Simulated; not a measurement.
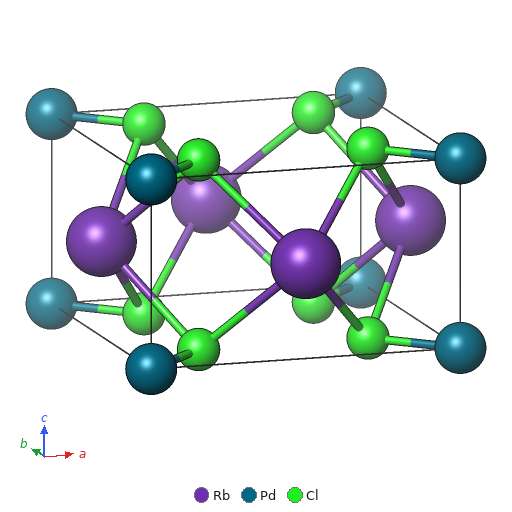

System: Rb₂PdCl₄, space group P4/mmm (No. 123). The picture shows the cell.

Starting cell:
```xyz
7
Lattice="7.2656 0.0000 0.0000 0.0000 7.2656 0.0000 0.0000 0.0000 4.3388" Properties=species:S:1:pos:R:3 pbc="T T T"
Rb    0.0000    3.6328    2.1694
Rb    3.6328    0.0000    2.1694
Pd    0.0000    0.0000    0.0000
Cl    1.6415    1.6415    0.0000
Cl    5.6241    5.6241    0.0000
Cl    5.6241    1.6415    0.0000
Cl    1.6415    5.6241    0.0000
```

Calculation: Born effective charges by linear response at the zone centre, in units of the proton charge, Cartesian axes of the given cell; DFT, r2SCAN, plane waves, PAW. Level: r2SCAN, no spin polarisation.

- periodic directions: 3
- potentials: PAW
- wave cutoff: 500 eV
- k mesh: 4×4×6

What does the calculation give for the mean Born effective charge of each atom? The cases: Rb 1; Rb 2; Pd; Cl 1; Cl 2; Cl 3; Cl 4.

Rb 1 and Rb 2 share the largest size, 1.19 e, and the charges add up to 0.00 e. Pd is the most anisotropic: its diagonal components run from −0.03 to 1.18 e.

```json
{"atom": "Rb 1", "mean Born effective charge (e)": "1.19", "Born charge xx (e)": "0.685", "Born charge zz (e)": "1.302"}
{"atom": "Rb 2", "mean Born effective charge (e)": "1.19", "Born charge xx (e)": "1.588", "Born charge zz (e)": "1.302"}
{"atom": "Pd", "mean Born effective charge (e)": "0.77", "Born charge xx (e)": "1.178", "Born charge zz (e)": "-0.034"}
{"atom": "Cl 1", "mean Born effective charge (e)": "-0.79", "Born charge xx (e)": "-0.863", "Born charge zz (e)": "-0.643"}
{"atom": "Cl 2", "mean Born effective charge (e)": "-0.79", "Born charge xx (e)": "-0.863", "Born charge zz (e)": "-0.643"}
{"atom": "Cl 3", "mean Born effective charge (e)": "-0.79", "Born charge xx (e)": "-0.863", "Born charge zz (e)": "-0.643"}
{"atom": "Cl 4", "mean Born effective charge (e)": "-0.79", "Born charge xx (e)": "-0.863", "Born charge zz (e)": "-0.643"}
```

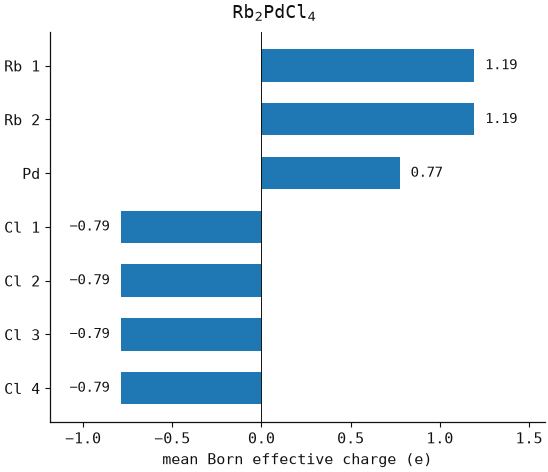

Cost: the run behind this (7 atoms in its input) took 2.1 min of wall time on 4 threads of Arm Neoverse V2, with a peak memory of 3.1 GiB. Launch command: `dft run input.yaml --threads 4 --pin off --max-ram 5529MiB --backend cpu --events-out ev --progress --plain --runs-dir out`. The host was shared, and the program was a development build.
